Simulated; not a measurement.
# Spin–orbit coupling in the absorption of CsPbCl₃

CsPbCl₃, cubic, space group Pm3̄m (No. 221), a = 5.605 Å. Both runs use PBE on 4 × 4 × 4 k-points, from independent transitions between the bands; one adds spin–orbit coupling. The plot shows ε₂.

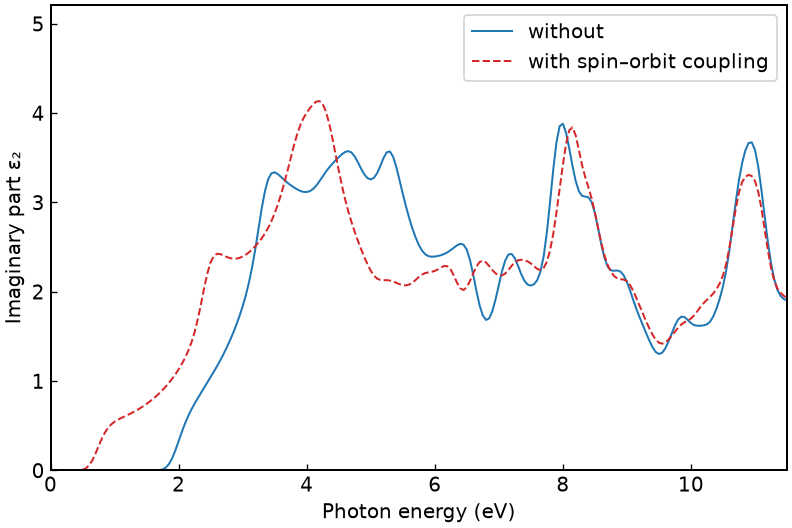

```
                     run  smallest vertical gap (eV)    ε∞
                 without                        1.93  4.30
with spin–orbit coupling                        0.70  4.88
```

The coupling changes the smallest vertical gap by −1.23 eV. In the range drawn the two curves lie at most 35 % of the tallest peak apart. Small bumps can be left over from the k-mesh. The attraction between electron and hole is left out; it would move strength to lower energies. Local fields are left out. PBE as a rule gives too small a gap.

As a pure bulk crystal this form is stable only at raised temperature.

Values given without a source come from calculations.

Measured cost of the runs behind these results (SCF and optical response, CsPbCl3, 5 atoms, k-mesh 4×4×4, cutoff 420 eV, dense mesh 4×4×4), all on 4 threads of Arm Neoverse V1, shared host:

| level | wall time |
| --- | --- |
| PBE | 18 s |
| PBE, spin-orbit | 3.5 min |
